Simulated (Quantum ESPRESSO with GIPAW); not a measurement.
# Chemical-shift anisotropy of ⁸⁹Y in YF₃

Waimirite-(Y) (YF₃), orthorhombic, space group Pnma (No. 62). The magnetic shielding tensors come from a GIPAW calculation (PBEsol, Quantum ESPRESSO), after the atoms had been relaxed in the given cell. The plot shows what the Y site would give in a powder that doesn't spin, from the shielding tensor alone; couplings to other nuclei are left out, and 1.8 ppm of broadening is added. No reference line is used, so all values count from the isotropic shift.

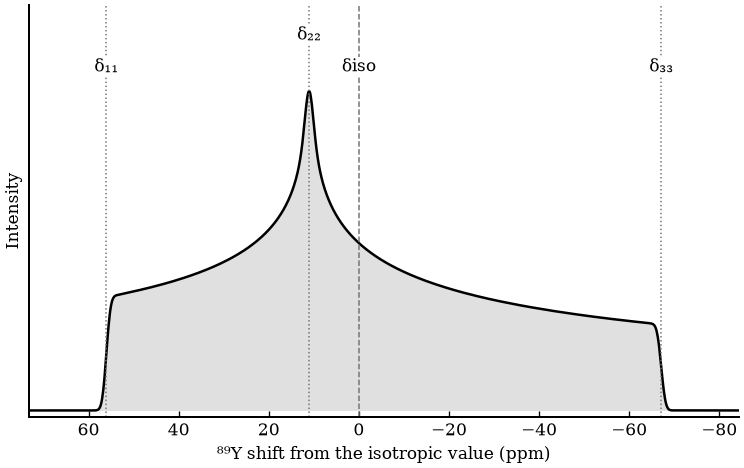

Each Y atom has nine F at 2.28 to 2.54 Å. The pattern's two ends give δ₁₁ = 56.1 ppm and δ₃₃ = −67.1 ppm, its peak δ₂₂ = 11.1 ppm. The span is 123.2 ppm and the skew 0.27. Fast spinning at the magic angle would gather all this into one line at zero, the mean of the three.

Measured cost of this study's runs, whether or not they are used above (PBEsol, YF3, 16 atoms, k-mesh 2×2×3, cutoff 55 Ry), all on 8 MPI ranks of Arm Neoverse V2, shared host:

| program | run | wall time |
| --- | --- | --- |
| Quantum ESPRESSO's pw.x | SCF | 18 s |
| Quantum ESPRESSO's gipaw.x | NMR shieldings | 91 s |

Each time is that of one step. Some steps read the files of earlier runs, which need not all be listed here.

[This study's Quantum ESPRESSO runs used a patched development version (8.0dev).]
